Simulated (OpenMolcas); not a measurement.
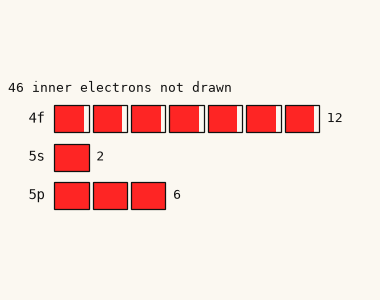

**Figure 1.** The outer shells of the leading configuration of the lowest level: a box for each of the 2l + 1 orbitals, shaded by the share of the shell that is filled, with the electron count at the right.

Multiconfigurational calculation for Tm³⁺ (part 1 of 2)

- system: Tm³⁺, among 7 point charges of −1.5 e at 2.68 Å, pentagonal bipyramid (D5h), axial distortion 1.18, whose field is part of the energies.
- method: state-averaged CASSCF, active space 12 electrons in the shell 4f, basis ANO-RCC-VDZP, DKH2 scalar Hamiltonian, spin-orbit coupling by RASSI with atomic mean-field integrals (OpenMolcas)

### Input
```
&GATEWAY
Coord
1

Tm 0.0 0.0 0.0
Basis=ANO-RCC-VDZP
Group=NoSym
NoMove
AngMom=0.0 0.0 0.0
AMFI
XField
7 Angstrom 0
2.680000 0.000000 0.000000 -1.500000
0.828166 2.548831 0.000000 -1.500000
-2.168166 1.575264 0.000000 -1.500000
-2.168166 -1.575264 0.000000 -1.500000
0.828166 -2.548831 0.000000 -1.500000
0.000000 0.000000 3.162400 -1.500000
0.000000 0.000000 -3.162400 -1.500000
&SEWARD
&RASSCF
FileOrb=start.orb
Symmetry=1
Spin=3
nActEl=12 0 0
Inactive=27
Ras2=7
CIRoot=21 21 1
SDav=21
CIMx=300
Iter=120 100
PrWF=0.3
OrbListing=Nothing
MaxOrb=0
>>> COPY $Project.JobIph JOB001
&RASSCF
FileOrb=start.orb
Symmetry=1
Spin=1
nActEl=12 0 0
Inactive=27
Ras2=7
CIRoot=28 28 1
SDav=28
CIMx=300
Iter=120 100
PrWF=0.3
OrbListing=Nothing
MaxOrb=0
CIOnly
>>> COPY $Project.JobIph JOB002
&RASSI
NrOfJobIphs=2 21 27
1 2 3 4 5 6 7 8 9 10 11 12 13 14 15 16 17 18 19 20 21
1 2 3 4 5 6 7 8 9 10 11 12 13 14 15 16 17 18 19 20 21 22 23 24 25 26 27
IphNames
JOB001
JOB002
EJob
SpinOrbit
DIPRint=1.0
SOCoupling=1000.0
Subsets=2
Property=9
'ANGMOM' 1 'ANGMOM' 2 'ANGMOM' 3 'MLTPL  1' 1 'MLTPL  1' 2 'MLTPL  1' 3
'AMFI' 1 'AMFI' 2 'AMFI' 3
SOProperty=3
'ANGMOM' 1 'ANGMOM' 2 'ANGMOM' 3
```

The file start.orb holds starting orbitals from an earlier step. A driver script formed the levels outside the program, from RASSI's spin-orbit matrix and the active-space energies, averaged over the components of each term or state.

Run as:
```bash
OMP_NUM_THREADS=1 MOLCAS_MEM=2252 MOLCAS_PROJECT=a pymolcas a.inp > a.log  # once for each step of the input, in one work folder
```

### The program's output (extracts)
```
--- SEWARD ---
Basis set label: TM.ANO-RCC...7S6P4D2F1G.

      Electronic valence basis set:
      ------------------
      Associated Effective Charge  69.000000 au
      Associated Actual Charge     69.000000 au
      Nuclear Model: Point charge

      Shell  nPrim  nBasis  Cartesian Spherical Contaminant
         s      25       7        X
         p      22       6        X
         d      15       4                 X
         f      11       2                 X
         g       4       1                 X
                  Relativistic Douglas-Kroll-Hess integrals:
                    - DKH order of Hamiltonian: 2
                    - DKH order of Properties : 0
                  Atomic mean-field integrals
--- RASSCF ---
Wave function specifications:
      -----------------------------

      Number of closed shell electrons          54
      Number of electrons in active shells      12
      Max number of holes in RAS1 space          0
      Max nr of electrons in RAS3 space          0
      Number of inactive orbitals               27
      Number of active orbitals                  7
      Number of secondary orbitals              34
      Spin quantum number                      1.0
      State symmetry                             1
Orbital specifications:
      -----------------------

      Symmetry species                           1
                                                 a
      Frozen orbitals                            0
      Inactive orbitals                         27
      Active orbitals                            7
      RAS1 orbitals                              0
      RAS2 orbitals                              7
      RAS3 orbitals                              0
      Secondary orbitals                        34
      Deleted orbitals                           0
      Number of basis functions                 68
      Number of CSFs                            21
      Number of root(s) required                21
      Iter CI   SX   CI       RASSCF       Energy    max ROT     max BLB   max BLB  Level Ln srch  Step   QN
          iter iter root      energy       change     param      element    value   shift minimum  type update
 Nr of preliminary CI iterations:   1
      Total energies have been shifted. Add               -13000.00 au
        1   1    7    0  -559.11886419    0.00E+00  -6.54E-02   34  59 1  4.36E-01*  0.03   0.00    SX    NO
        2   1    9    0  -559.14668610   -2.78E-02*  7.30E-02   31  56 1 -4.36E-01*  0.00   0.00    SX    NO
        3   1    8    0  -559.11218164    3.45E-02*  7.52E-02   28  53 1  5.04E-01*  0.03   0.00    SX    NO
        4   1    9    0  -559.11617142   -3.99E-03*  7.84E-02   31  56 1 -4.75E-01*  0.01   0.00    SX    NO
        5   1    8    0  -559.08443836    3.17E-02*  2.44E-02   31  56 1  5.45E-01*  0.04   0.48    LS   YES
        6   1    8    0  -559.25464686   -1.70E-01*  2.95E-02   31  56 1  2.14E-01*  0.00   1.66    SX   YES
        7   1    8    0  -559.26598156   -1.13E-02*  2.49E-02   31  56 1 -1.68E-01*  0.00   0.55    SX   YES
        8   1    8    0  -559.26973100   -3.75E-03*  2.26E-02   31  56 1  1.55E-01*  0.00   0.53    SX   YES
        9   1    8    0  -559.27268233   -2.95E-03*  2.10E-02   31  56 1 -1.38E-01*  0.00   0.52    SX   YES
       10   1    8    0  -559.27378894   -1.11E-03*  2.00E-02   31  56 1  1.34E-01*  0.00   0.51    SX   YES
       11   1    8    0  -559.27512441   -1.34E-03*  1.93E-02   31  56 1 -1.25E-01*  0.00   0.51    SX   YES
       12   1    8    0  -559.27550935   -3.85E-04*  1.88E-02   31  56 1  1.25E-01*  0.00   0.51    SX   YES
       13   1    8    0  -559.27627681   -7.67E-04*  1.84E-02   31  56 1 -1.19E-01*  0.00   0.51    SX   YES
       14   1    8    0  -559.27637528   -9.85E-05*  1.81E-02   31  56 1  1.20E-01*  0.00   0.50    SX   YES
       15   1    8    0  -559.27688746   -5.12E-04*  1.79E-02   31  56 1 -1.15E-01*  0.00   0.51    SX   YES
       16   1    8    0  -559.27684959    3.79E-05*  1.28E-02   31  56 1  1.17E-01*  0.00   0.50    SX   YES
       17   1    8    0  -559.28462074   -7.77E-03*  3.87E-03   31  56 1 -4.99E-02*  0.00   0.70    QN   YES
       18   1    5    0  -559.28640288   -1.78E-03*  3.07E-05   27  42 1  1.74E-04*  0.00   1.00    QN   YES
       19   1    4    0  -559.28640292   -3.82E-08* -5.33E-06   27  42 1  2.33E-05   0.00   1.15    QN   YES
       20   1    3    0  -559.28640292   -8.37E-10  -1.77E-06   34  47 1 -2.78E-06   0.00   1.04    QN   YES
      Convergence after 20 iterations
       21   1    3    0  -559.28640292   -2.18E-11  -1.77E-06   34  47 1 -1.24E-06   0.00   1.04    QN   YES
      Natural orbitals and occupation numbers for root  1
      sym 1:   1.500000   1.500000   2.000000   2.000000   2.000000   1.500000   1.500000
      Natural orbitals and occupation numbers for root  2
      sym 1:   1.500000   1.500000   2.000000   2.000000   2.000000   1.500000   1.500000
      Natural orbitals and occupation numbers for root  3
      sym 1:   1.500000   2.000000   1.500000   2.000000   2.000000   1.500000   1.500000
::    RASSCF root number  1 Total energy: -13559.32532142
::    RASSCF root number  2 Total energy: -13559.32532139
::    RASSCF root number  3 Total energy: -13559.32403596
::    RASSCF root number  4 Total energy: -13559.32403596
::    RASSCF root number  5 Total energy: -13559.32267736
::    RASSCF root number  6 Total energy: -13559.32267736
::    RASSCF root number  7 Total energy: -13559.32152143
::    RASSCF root number  8 Total energy: -13559.32152143
::    RASSCF root number  9 Total energy: -13559.32075345
::    RASSCF root number 10 Total energy: -13559.32075345
::    RASSCF root number 11 Total energy: -13559.32048608
::    RASSCF root number 12 Total energy: -13559.28724766
::    RASSCF root number 13 Total energy: -13559.28701895
::    RASSCF root number 14 Total energy: -13559.28701895
::    RASSCF root number 15 Total energy: -13559.28641710
::    RASSCF root number 16 Total energy: -13559.28641710
::    RASSCF root number 17 Total energy: -13559.28516030
::    RASSCF root number 18 Total energy: -13559.28516030
::    RASSCF root number 19 Total energy: -13559.15696871
::    RASSCF root number 20 Total energy: -13559.15197347
::    RASSCF root number 21 Total energy: -13559.15197347
--- RASSCF ---
Wave function specifications:
      -----------------------------

      Number of closed shell electrons          54
      Number of electrons in active shells      12
      Max number of holes in RAS1 space          0
      Max nr of electrons in RAS3 space          0
      Number of inactive orbitals               27
      Number of active orbitals                  7
      Number of secondary orbitals              34
      Spin quantum number                      0.0
      State symmetry                             1
Orbital specifications:
      -----------------------

      Symmetry species                           1
                                                 a
      Frozen orbitals                            0
      Inactive orbitals                         27
      Active orbitals                            7
      RAS1 orbitals                              0
      RAS2 orbitals                              7
      RAS3 orbitals                              0
      Secondary orbitals                        34
      Deleted orbitals                           0
      Number of basis functions                 68
      Number of CSFs                            28
      Number of root(s) required                28
      Iter CI   SX   CI       RASSCF       Energy    max ROT     max BLB   max BLB  Level Ln srch  Step   QN
          iter iter root      energy       change     param      element    value   shift minimum  type update
 Nr of preliminary CI iterations:   1
        1   1    0    0-13559.20140573    0.00E+00   0.00E+00   28  53 1 -6.53E-03*  0.00   0.00    SX    NO
      Natural orbitals and occupation numbers for root  1
      sym 1:   2.000000   1.912547   1.912547   1.174906   1.912547   1.912547   1.174906
      Natural orbitals and occupation numbers for root  2
      sym 1:   1.174906   1.912547   1.174906   1.912547   1.912547   1.912547   2.000000
      Natural orbitals and occupation numbers for root  3
      sym 1:   1.722993   1.554009   1.722998   2.000000   1.554009   1.722997   1.722994
::    RASSCF root number  1 Total energy: -13559.28200546
::    RASSCF root number  2 Total energy: -13559.28200546
::    RASSCF root number  3 Total energy: -13559.28166599
::    RASSCF root number  4 Total energy: -13559.28166599
::    RASSCF root number  5 Total energy: -13559.28163904
::    RASSCF root number  6 Total energy: -13559.28163904
::    RASSCF root number  7 Total energy: -13559.28110712
::    RASSCF root number  8 Total energy: -13559.28110712
::    RASSCF root number  9 Total energy: -13559.28087339
::    RASSCF root number 10 Total energy: -13559.19737200
::    RASSCF root number 11 Total energy: -13559.19579150
::    RASSCF root number 12 Total energy: -13559.19579150
::    RASSCF root number 13 Total energy: -13559.19311213
::    RASSCF root number 14 Total energy: -13559.19311213
::    RASSCF root number 15 Total energy: -13559.17396309
::    RASSCF root number 16 Total energy: -13559.17396309
::    RASSCF root number 17 Total energy: -13559.17061367
::    RASSCF root number 18 Total energy: -13559.17061354
::    RASSCF root number 19 Total energy: -13559.16821251
::    RASSCF root number 20 Total energy: -13559.16821251
::    RASSCF root number 21 Total energy: -13559.16655734
::    RASSCF root number 22 Total energy: -13559.16655734
::    RASSCF root number 23 Total energy: -13559.16548392
::    RASSCF root number 24 Total energy: -13559.16548392
::    RASSCF root number 25 Total energy: -13559.16488179
::    RASSCF root number 26 Total energy: -13559.16488179
::    RASSCF root number 27 Total energy: -13559.16468786
::    RASSCF root number 28 Total energy: -13558.94636025
```

(Continued in part 2.) Outcome of the run: converged.

The OpenMolcas run behind this took 13 s on one thread of Arm Neoverse V1. The host was shared, so the time is rough.
